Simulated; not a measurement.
# C₈H₁₈F₂Ge: one molecule under many settings

Aim: run C₈H₁₈F₂Ge under a spread of inputs, and see what each costs and gives.

Computed with an electronic-structure code, Gaussian basis. Level: the settings change from run to run.

### 1 The relaxed structure

The structure was relaxed beforehand with PBE0-D4 in a triple-zeta def2 set.

SMILES `C[C](C)(C)[Ge]([F])([F])[C](C)(C)C`, 29 atoms, charge 0, spin multiplicity 1.

Atoms are counted from 1 here; the program's logs count them from 0.

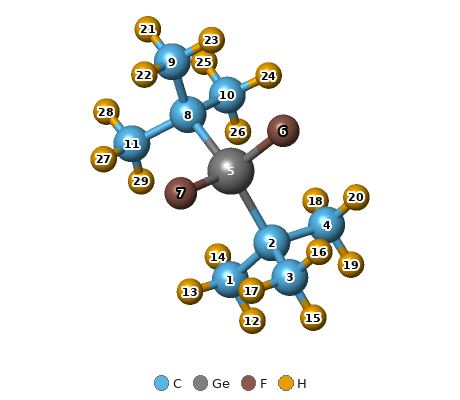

The geometry (carbon blue, germanium grey, fluorine brown, hydrogen amber); atoms are numbered from 1 in the order of the file.

### 2 B3LYP/cc-pVTZ-DK

Set apart from the defaults: a grid of angular degree 47, D3(BJ) dispersion.

Contents of in.yaml:

```yaml
crystal:
  periodic: [false, false, false]
  atoms:
    - {symbol: C, position_ang: [-1.057913, -0.538478, -2.025286]}
    - {symbol: C, position_ang: [-1.140916, 0.697766, -1.135683]}
    - {symbol: C, position_ang: [-1.174478, 1.961937, -1.990680]}
    - {symbol: C, position_ang: [-2.380169, 0.635316, -0.247413]}
    - {symbol: Ge, position_ang: [0.460128, 0.808458, 0.000674]}
    - {symbol: F, position_ang: [0.215187, 2.196590, 1.032028]}
    - {symbol: F, position_ang: [1.780652, 1.301535, -1.030684]}
    - {symbol: C, position_ang: [1.176672, -0.627508, 1.137085]}
    - {symbol: C, position_ang: [2.284168, -0.015552, 1.991039]}
    - {symbol: C, position_ang: [0.069475, -1.182045, 2.027708]}
    - {symbol: C, position_ang: [1.750194, -1.727857, 0.248859]}
    - {symbol: H, position_ang: [-1.922941, -0.564950, -2.698110]}
    - {symbol: H, position_ang: [-0.158413, -0.536387, -2.646430]}
    - {symbol: H, position_ang: [-1.070146, -1.464723, -1.444339]}
    - {symbol: H, position_ang: [-2.062976, 1.942249, -2.632753]}
    - {symbol: H, position_ang: [-1.226334, 2.863571, -1.375845]}
    - {symbol: H, position_ang: [-0.294922, 2.040690, -2.632934]}
    - {symbol: H, position_ang: [-2.405944, -0.269580, 0.365266]}
    - {symbol: H, position_ang: [-3.278965, 0.631071, -0.874989]}
    - {symbol: H, position_ang: [-2.443510, 1.498688, 0.418865]}
    - {symbol: H, position_ang: [2.717902, -0.791286, 2.633059]}
    - {symbol: H, position_ang: [3.087271, 0.396400, 1.375432]}
    - {symbol: H, position_ang: [1.906849, 0.782848, 2.633305]}
    - {symbol: H, position_ang: [-0.384040, -0.405256, 2.648871]}
    - {symbol: H, position_ang: [0.485435, -1.940972, 2.700518]}
    - {symbol: H, position_ang: [-0.723294, -1.662131, 1.447516]}
    - {symbol: H, position_ang: [2.526177, -1.345225, -0.418083]}
    - {symbol: H, position_ang: [2.202415, -2.504622, 0.876425]}
    - {symbol: H, position_ang: [0.982733, -2.208845, -0.363121]}
basis:
  gaussian: {orbitals: cc-pVTZ-DK, final_grid: {core_spheres: 20, valence_spheres: 16, degree: 47}}
hamiltonian: {xc: {name: B3LYP}, dispersion: d3bj}
output: {forces: true}
```

Launch:

```bash
> dft run in.yaml --threads 11 --pin off --events-out ev --progress --plain --max-ram 174080MiB --backend cuda --devices 0, --max-vram 75GiB
```

What it wrote, cut to the lines that bear on the results:

```text
Functional definition: B3LYP
  name "B3LYP"
  cite "Stephens, Devlin, Chabalowski & Frisch, J. Phys. Chem. 98, 11623 (1994) doi:10.1021/j100096a001"
  cite "Becke, Phys. Rev. A 38, 3098 (1988) doi:10.1103/PhysRevA.38.3098"
  cite "Lee, Yang & Parr, Phys. Rev. B 37, 785 (1988) doi:10.1103/PhysRevB.37.785"
  cite "Vosko, Wilk & Nusair, Can. J. Phys. 58, 1200 (1980) doi:10.1139/p80-159"
[...]
3110 factors; their error is unknown
[...]
mean field -71153.51205469 eV, -2614.8433384272 hartree, gradient 1.7e-5 eV, S^2 0.000000; 0 other end points of the search recorded, 0 dependent functions left out
[...]
reference -71153.51244169 eV, -2614.8433526492 hartree; 58, 58 occupied and 537, 537 virtual orbitals, 3110 factors
Total energy: -71154.95891250 eV, -2614.8965094710 hartree
Relativity: scalar
Atom 0 at    -1.057913    -0.538478    -2.025286 Å, force     0.041769    -0.205812    -0.125587 eV/Å
Atom 1 at    -1.140916     0.697766    -1.135683 Å, force    -0.032221     0.025914    -0.035059 eV/Å
Atom 2 at    -1.174478     1.961937    -1.990680 Å, force     0.005575     0.212999    -0.137222 eV/Å
Atom 3 at    -2.380169     0.635316    -0.247413 Å, force    -0.182825    -0.008704     0.168694 eV/Å
Atom 4 at     0.460128     0.808458     0.000674 Å, force    -0.167986    -0.292440     0.000066 eV/Å
Atom 5 at     0.215187     2.196590     1.032028 Å, force    -0.038456     0.257100     0.182769 eV/Å
[...]
Atom 13 at    -1.070146    -1.464723    -1.444339 Å, force     0.009547     0.067529    -0.046412 eV/Å
Atom 14 at    -2.062976     1.942249    -2.632753 Å, force     0.060226     0.007291     0.038779 eV/Å
Atom 15 at    -1.226334     2.863571    -1.375845 Å, force     0.005454    -0.068345    -0.047527 eV/Å
Atom 16 at    -0.294922     2.040690    -2.632934 Å, force    -0.067865    -0.003770     0.051603 eV/Å
Atom 17 at    -2.405944    -0.269580     0.365266 Å, force     0.004557     0.068810    -0.041871 eV/Å
Atom 18 at    -3.278965     0.631071    -0.874989 Å, force     0.057338    -0.002045     0.044810 eV/Å
Atom 19 at    -2.443510     1.498688     0.418865 Å, force     0.004937    -0.072220    -0.049219 eV/Å
Atom 20 at     2.717902    -0.791286     2.633059 Å, force    -0.024282     0.055691    -0.038796 eV/Å
Atom 21 at     3.087271     0.396400     1.375432 Å, force    -0.061572    -0.029869     0.047709 eV/Å
Atom 22 at     1.906849     0.782848     2.633305 Å, force     0.031111    -0.060425    -0.051635 eV/Å
Atom 23 at    -0.384040    -0.405256     2.648871 Å, force     0.030612    -0.058254    -0.051530 eV/Å
Atom 24 at     0.485435    -1.940972     2.700518 Å, force    -0.029973     0.048850    -0.044843 eV/Å
Atom 25 at    -0.723294    -1.662131     1.447516 Å, force     0.053430     0.042516     0.046337 eV/Å
Atom 26 at     2.526177    -1.345225    -0.418083 Å, force    -0.064825    -0.032392     0.049326 eV/Å
Atom 27 at     2.202415    -2.504622     0.876425 Å, force    -0.030866     0.048415    -0.044843 eV/Å
Atom 28 at     0.982733    -2.208845    -0.363121 Å, force     0.057101     0.038704     0.041823 eV/Å
Dipole moment:    -0.338820    -0.592674     0.000014 e Å
```

Wall time 4.8 s (1 × H100 with 11 threads of AMD EPYC 7R13, shared host); peak host memory 1.5 GiB.

Largest force 0.337 eV/Å, dipole 3.28 D.

### 3 r2SCAN/def2-SVP

Set apart from the defaults: atoms shaken by 0.03 Å.

Contents of in.yaml:

```yaml
crystal:
  periodic: [false, false, false]
  atoms:
    - {symbol: C, position_ang: [-1.050914, -0.536375, -2.020101]}
    - {symbol: C, position_ang: [-1.103546, 0.716301, -1.185407]}
    - {symbol: C, position_ang: [-1.219126, 1.964381, -2.027034]}
    - {symbol: C, position_ang: [-2.407931, 0.647723, -0.202096]}
    - {symbol: Ge, position_ang: [0.491431, 0.820213, -0.046146]}
    - {symbol: F, position_ang: [0.225716, 2.223123, 1.020234]}
    - {symbol: F, position_ang: [1.793231, 1.282646, -1.062341]}
    - {symbol: C, position_ang: [1.187842, -0.652454, 1.151645]}
    - {symbol: C, position_ang: [2.264465, -0.047500, 1.926454]}
    - {symbol: C, position_ang: [0.131725, -1.113220, 2.014802]}
    - {symbol: C, position_ang: [1.783228, -1.707123, 0.293844]}
    - {symbol: H, position_ang: [-1.904706, -0.594655, -2.711690]}
    - {symbol: H, position_ang: [-0.157642, -0.465308, -2.622609]}
    - {symbol: H, position_ang: [-1.068814, -1.506668, -1.492636]}
    - {symbol: H, position_ang: [-2.042631, 1.920406, -2.601683]}
    - {symbol: H, position_ang: [-1.218826, 2.871652, -1.397193]}
    - {symbol: H, position_ang: [-0.266348, 2.051574, -2.618831]}
    - {symbol: H, position_ang: [-2.380307, -0.326613, 0.388542]}
    - {symbol: H, position_ang: [-3.318814, 0.608705, -0.876158]}
    - {symbol: H, position_ang: [-2.407238, 1.497270, 0.409082]}
    - {symbol: H, position_ang: [2.664598, -0.818127, 2.588681]}
    - {symbol: H, position_ang: [3.087032, 0.423561, 1.322588]}
    - {symbol: H, position_ang: [1.898024, 0.764443, 2.624468]}
    - {symbol: H, position_ang: [-0.374138, -0.426948, 2.677941]}
    - {symbol: H, position_ang: [0.496431, -1.951586, 2.712050]}
    - {symbol: H, position_ang: [-0.759580, -1.702981, 1.455213]}
    - {symbol: H, position_ang: [2.481371, -1.349763, -0.423969]}
    - {symbol: H, position_ang: [2.260965, -2.481892, 0.876801]}
    - {symbol: H, position_ang: [0.984319, -2.220160, -0.338349]}
basis:
  gaussian: {orbitals: def2-SVP}
hamiltonian: {xc: {name: r2SCAN}}
output: {forces: true}
```

Launch:

```bash
> dft run in.yaml --threads 11 --pin off --events-out ev --progress --plain --max-ram 174080MiB --backend cpu
```

What it wrote, cut to the lines that bear on the results:

```text
Functional definition: r2SCAN
  name "r2SCAN"
  cite "Furness, Kaplan, Ning, Perdew & Sun, J. Phys. Chem. Lett. 11, 8208 (2020) doi:10.1021/acs.jpclett.0c02405"
  cite "Furness, Kaplan, Ning, Perdew & Sun, J. Phys. Chem. Lett. 11, 9248 (2020) doi:10.1021/acs.jpclett.0c03077"
  parent r2scan
[...]
2955 factors; their error is unknown
[...]
mean field -70518.46281738 eV, -2591.5057094080 hartree, gradient 1.5e-5 eV, S^2 0.000000; 0 other end points of the search recorded, 0 dependent functions left out
[...]
reference -70518.46283158 eV, -2591.5057099298 hartree; 58, 58 occupied and 204, 204 virtual orbitals, 2955 factors
Total energy: -70518.46283158 eV, -2591.5057099298 hartree
Atom 0 at    -1.050914    -0.536375    -2.020101 Å, force    -0.258346    -0.297435    -0.358995 eV/Å
Atom 1 at    -1.103546     0.716301    -1.185407 Å, force    -2.143929    -0.432307     2.232015 eV/Å
[...]
Atom 19 at    -2.407238     1.497270     0.409082 Å, force    -0.265517     1.540395     1.369212 eV/Å
Atom 20 at     2.664598    -0.818127     2.588681 Å, force     0.553343    -0.278756     0.222817 eV/Å
Atom 21 at     3.087032     0.423561     1.322588 Å, force    -0.458208    -0.522053     0.286366 eV/Å
Atom 22 at     1.898024     0.764443     2.624468 Å, force     0.201838    -0.524236    -0.592302 eV/Å
Atom 23 at    -0.374138    -0.426948     2.677941 Å, force    -0.057687     0.925438     0.219573 eV/Å
Atom 24 at     0.496431    -1.951586     2.712050 Å, force    -0.065447     0.858628    -0.600766 eV/Å
Atom 25 at    -0.759580    -1.702981     1.455213 Å, force     1.783534     1.329503     0.817763 eV/Å
Atom 26 at     2.481371    -1.349763    -0.423969 Å, force     1.076370     0.695328    -0.713199 eV/Å
Atom 27 at     2.260965    -2.481892     0.876801 Å, force     0.359076    -0.558321     0.552094 eV/Å
Atom 28 at     0.984319    -2.220160    -0.338349 Å, force     0.683407     0.293345     0.667337 eV/Å
Dipole moment:    -0.287915    -0.554134    -0.047496 e Å
```

Run time: 3.7 s. Hardware: 11 threads of AMD EPYC 7R13, shared host; peak memory 0.67 GiB.

Largest force 5.731 eV/Å, dipole 3.01 D.

### 4 revPBE0/def2-SVP

Set apart from the defaults: atoms shaken by 0.08 Å, density fitting with cc-pVTZ-jkfit, high accuracy.

Contents of in.yaml:

```yaml
crystal:
  periodic: [false, false, false]
  atoms:
    - {symbol: C, position_ang: [-0.907885, -0.650640, -2.036728]}
    - {symbol: C, position_ang: [-0.955739, 0.761308, -1.219369]}
    - {symbol: C, position_ang: [-1.236998, 1.939011, -1.933259]}
    - {symbol: C, position_ang: [-2.388464, 0.629357, -0.295095]}
    - {symbol: Ge, position_ang: [0.540891, 0.715760, -0.076942]}
    - {symbol: F, position_ang: [0.360119, 2.272761, 1.059814]}
    - {symbol: F, position_ang: [1.665394, 1.274023, -1.049718]}
    - {symbol: C, position_ang: [1.188165, -0.564806, 1.149093]}
    - {symbol: C, position_ang: [2.293354, 0.022505, 2.028043]}
    - {symbol: C, position_ang: [0.066005, -1.233765, 2.073857]}
    - {symbol: C, position_ang: [1.656744, -1.806903, 0.056013]}
    - {symbol: H, position_ang: [-1.869395, -0.636495, -2.693028]}
    - {symbol: H, position_ang: [-0.128739, -0.491187, -2.533499]}
    - {symbol: H, position_ang: [-1.173857, -1.320927, -1.361427]}
    - {symbol: H, position_ang: [-2.120438, 1.882349, -2.747663]}
    - {symbol: H, position_ang: [-1.106388, 2.947788, -1.405001]}
    - {symbol: H, position_ang: [-0.184221, 2.132976, -2.790057]}
    - {symbol: H, position_ang: [-2.460458, -0.124400, 0.431100]}
    - {symbol: H, position_ang: [-3.329404, 0.701179, -0.916269]}
    - {symbol: H, position_ang: [-2.449520, 1.452539, 0.426639]}
    - {symbol: H, position_ang: [2.618342, -0.766050, 2.800920]}
    - {symbol: H, position_ang: [3.153061, 0.477833, 1.307767]}
    - {symbol: H, position_ang: [1.950167, 0.792356, 2.719852]}
    - {symbol: H, position_ang: [-0.431705, -0.259938, 2.773915]}
    - {symbol: H, position_ang: [0.544378, -1.837017, 2.801456]}
    - {symbol: H, position_ang: [-0.827767, -1.570170, 1.497849]}
    - {symbol: H, position_ang: [2.549576, -1.426750, -0.275545]}
    - {symbol: H, position_ang: [2.246117, -2.519282, 0.734643]}
    - {symbol: H, position_ang: [1.109352, -2.213984, -0.438151]}
basis:
  gaussian: {orbitals: def2-SVP, fitting: {mean_field: cc-pVTZ-jkfit}}
hamiltonian: {xc: {name: revPBE0}}
accuracy: high
output: {forces: true}
```

Same command.

What it wrote, cut to the lines that bear on the results:

```text
Functional definition: revPBE0
  name "revPBE0"
  cite "Zhang & Yang, Phys. Rev. Lett. 80, 890 (1998) doi:10.1103/PhysRevLett.80.890"
  cite "Adamo & Barone, J. Chem. Phys. 110, 6158 (1999) doi:10.1063/1.478522"
  cite "Perdew, Burke & Ernzerhof, Phys. Rev. Lett. 77, 3865 (1996) doi:10.1103/PhysRevLett.77.3865"
[...]
1537 factors; integrals over basis functions are off by at most 1.2e-1 eV
[...]
mean field -70509.04555520 eV, -2591.1596314061 hartree, gradient 7.8e-8 eV, S^2 0.000000; 0 other end points of the search recorded, 0 dependent functions left out
[...]
reference -70509.04556002 eV, -2591.1596315831 hartree; 58, 58 occupied and 204, 204 virtual orbitals, 1537 factors
Total energy: -70509.04556002 eV, -2591.1596315831 hartree
Atom 0 at    -0.907885    -0.650640    -2.036728 Å, force    -8.763461     5.659448     0.957010 eV/Å
[...]
Atom 19 at    -2.449520     1.452539     0.426639 Å, force     0.179302     0.844292    -0.360034 eV/Å
Atom 20 at     2.618342    -0.766050     2.800920 Å, force     0.352546     0.613812    -1.423283 eV/Å
Atom 21 at     3.153061     0.477833     1.307767 Å, force    -1.539039    -1.170800     2.075213 eV/Å
Atom 22 at     1.950167     0.792356     2.719852 Å, force    -0.460528     0.658017    -0.430222 eV/Å
Atom 23 at    -0.431705    -0.259938     2.773915 Å, force     1.356135    -2.731141    -1.828617 eV/Å
Atom 24 at     0.544378    -1.837017     2.801456 Å, force     0.256641    -1.494007     0.693337 eV/Å
Atom 25 at    -0.827767    -1.570170     1.497849 Å, force     0.735857    -0.585861     0.492167 eV/Å
Atom 26 at     2.549576    -1.426750    -0.275545 Å, force     2.058606     1.361648    -2.631023 eV/Å
Atom 27 at     2.246117    -2.519282     0.734643 Å, force    -1.479023     0.053319    -0.383050 eV/Å
Atom 28 at     1.109352    -2.213984    -0.438151 Å, force   -12.663932    -8.664127   -11.356795 eV/Å
Dipole moment:    -0.177831    -0.832037    -0.038879 e Å
```

Wall time 6 s (11 threads of AMD EPYC 7R13, shared host); peak memory 1.1 GiB.

Largest force 22.852 eV/Å, dipole 4.09 D.

### 5 revPBE0/aug-cc-pVTZ

Set apart from the defaults: unrestricted orbitals, atoms shaken by 0.03 Å, the search for lower states set to full.

Contents of in.yaml:

```yaml
crystal:
  periodic: [false, false, false]
  atoms:
    - {symbol: C, position_ang: [-1.097795, -0.506725, -2.045842]}
    - {symbol: C, position_ang: [-1.132010, 0.709752, -1.104903]}
    - {symbol: C, position_ang: [-1.157074, 1.972580, -2.014026]}
    - {symbol: C, position_ang: [-2.427272, 0.601657, -0.236891]}
    - {symbol: Ge, position_ang: [0.474204, 0.788964, 0.008708]}
    - {symbol: F, position_ang: [0.253439, 2.195555, 1.007168]}
    - {symbol: F, position_ang: [1.725536, 1.282683, -1.035855]}
    - {symbol: C, position_ang: [1.193513, -0.616450, 1.145682]}
    - {symbol: C, position_ang: [2.269123, -0.028990, 1.963638]}
    - {symbol: C, position_ang: [0.066517, -1.194977, 2.036001]}
    - {symbol: C, position_ang: [1.774470, -1.710185, 0.273694]}
    - {symbol: H, position_ang: [-1.904044, -0.533211, -2.751123]}
    - {symbol: H, position_ang: [-0.154354, -0.544684, -2.654058]}
    - {symbol: H, position_ang: [-1.101555, -1.473744, -1.401225]}
    - {symbol: H, position_ang: [-2.073133, 1.962028, -2.631412]}
    - {symbol: H, position_ang: [-1.225484, 2.872857, -1.455846]}
    - {symbol: H, position_ang: [-0.247392, 1.978958, -2.679198]}
    - {symbol: H, position_ang: [-2.390276, -0.231878, 0.371983]}
    - {symbol: H, position_ang: [-3.252350, 0.609180, -0.890387]}
    - {symbol: H, position_ang: [-2.438335, 1.443847, 0.457039]}
    - {symbol: H, position_ang: [2.725782, -0.790512, 2.647793]}
    - {symbol: H, position_ang: [3.103595, 0.338359, 1.372880]}
    - {symbol: H, position_ang: [1.935880, 0.792718, 2.604548]}
    - {symbol: H, position_ang: [-0.405861, -0.362349, 2.655473]}
    - {symbol: H, position_ang: [0.489109, -1.933598, 2.720329]}
    - {symbol: H, position_ang: [-0.705398, -1.599463, 1.466047]}
    - {symbol: H, position_ang: [2.562412, -1.353696, -0.352215]}
    - {symbol: H, position_ang: [2.187317, -2.506014, 0.903048]}
    - {symbol: H, position_ang: [0.949258, -2.246343, -0.381437]}
basis:
  gaussian: {orbitals: aug-cc-pVTZ}
magnetization: {spin_polarized: true, initial_magnetization: 0}
hamiltonian: {xc: {name: revPBE0}}
scf: {lower_state_search: full}
output: {forces: true}
```

Launch:

```bash
> dft run in.yaml --threads 11 --pin off --events-out ev --progress --plain --max-ram 174080MiB --backend cuda --devices 0, --max-vram 75GiB
```

What it wrote, cut to the lines that bear on the results:

```text
Functional definition: revPBE0
  name "revPBE0"
  cite "Zhang & Yang, Phys. Rev. Lett. 80, 890 (1998) doi:10.1103/PhysRevLett.80.890"
  cite "Adamo & Barone, J. Chem. Phys. 110, 6158 (1999) doi:10.1063/1.478522"
  cite "Perdew, Burke & Ernzerhof, Phys. Rev. Lett. 77, 3865 (1996) doi:10.1103/PhysRevLett.77.3865"
[...]
3651 factors; their error is unknown
[...]
mean field -70540.48028270 eV, -2592.3148363344 hartree, gradient 1.5e-5 eV, S^2 0.000000; 0 other end points of the search recorded, 0 dependent functions left out
[...]
reference -70540.48036998 eV, -2592.3148395419 hartree; 58, 58 occupied and 875, 875 virtual orbitals, 3651 factors
Total energy: -70540.48036998 eV, -2592.3148395419 hartree
Atom 0 at    -1.097795    -0.506725    -2.045842 Å, force     1.978018    -1.721560     1.364201 eV/Å
[...]
Atom 19 at    -2.438335     1.443847     0.457039 Å, force    -0.415971     0.243199    -0.145841 eV/Å
Atom 20 at     2.725782    -0.790512     2.647793 Å, force    -0.411366     0.330448    -0.398917 eV/Å
Atom 21 at     3.103595     0.338359     1.372880 Å, force     0.087651     0.169431    -0.237010 eV/Å
Atom 22 at     1.935880     0.792718     2.604548 Å, force    -0.040921    -0.025005    -0.070136 eV/Å
Atom 23 at    -0.405861    -0.362349     2.655473 Å, force     0.625352    -1.016387    -0.538241 eV/Å
Atom 24 at     0.489109    -1.933598     2.720329 Å, force    -0.113200    -0.098953     0.008050 eV/Å
Atom 25 at    -0.705398    -1.599463     1.466047 Å, force    -1.307781    -1.030431    -0.982970 eV/Å
Atom 26 at     2.562412    -1.353696    -0.352215 Å, force     0.505766     0.238762    -0.642239 eV/Å
Atom 27 at     2.187317    -2.506014     0.903048 Å, force     0.047771     0.012318     0.068419 eV/Å
Atom 28 at     0.949258    -2.246343    -0.381437 Å, force     1.652187     1.112409     1.092120 eV/Å
Dipole moment:    -0.286608    -0.582240     0.020816 e Å
```

It took 9.5 s on 1 × H100 with 11 threads of AMD EPYC 7R13, shared host; peak host memory 2.1 GiB.

Largest force 3.313 eV/Å, dipole 3.12 D, ⟨S²⟩ 0.000.

(Continued in part 2 of 2.)
